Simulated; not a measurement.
# LuTe: crystal structure

LuTe, cubic, space group Fm3̄m (No. 225); a = 5.950 Å. The picture shows the structure after relaxing cell and atoms with PBEsol.

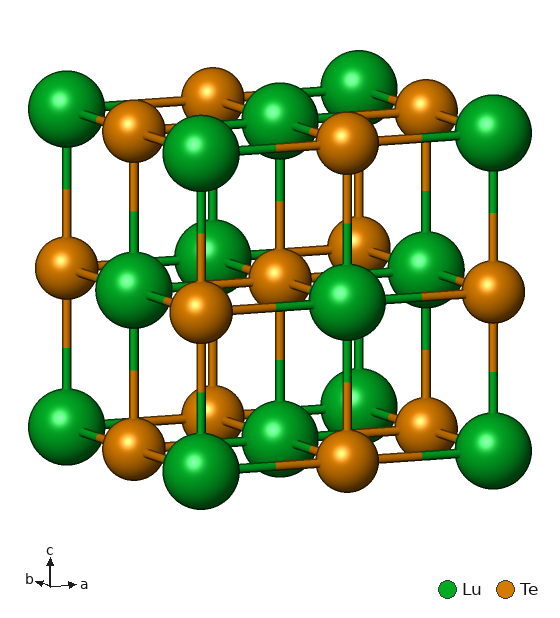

An atom on a face belongs half to this cell, one on an edge a quarter and one at a corner an eighth, since the neighbouring cells share it. That gives:

| element | place | drawn | share of each | atoms |
| --- | --- | --- | --- | --- |
| Lu | at a corner | 8 | 1/8 | 1 |
| Lu | on a face | 6 | 1/2 | 3 |
| Te | on an edge | 12 | 1/4 | 3 |
| Te | inside | 1 | 1 | 1 |

So the cell holds 4 Lu and 4 Te, which is four formula units of LuTe.

Its volume is 210.66 Å³ and the atoms in it weigh 1210.27 u, so the density is 1210.27 × 1.6605 / 210.66 = 9.54 g/cm³.

Measured cost: 6.2 s on 4 threads of Arm Neoverse V2, shared host (cell relaxation, PBEsol, LuTe, 2 atoms, k-mesh 12×12×12, cutoff 420 eV).
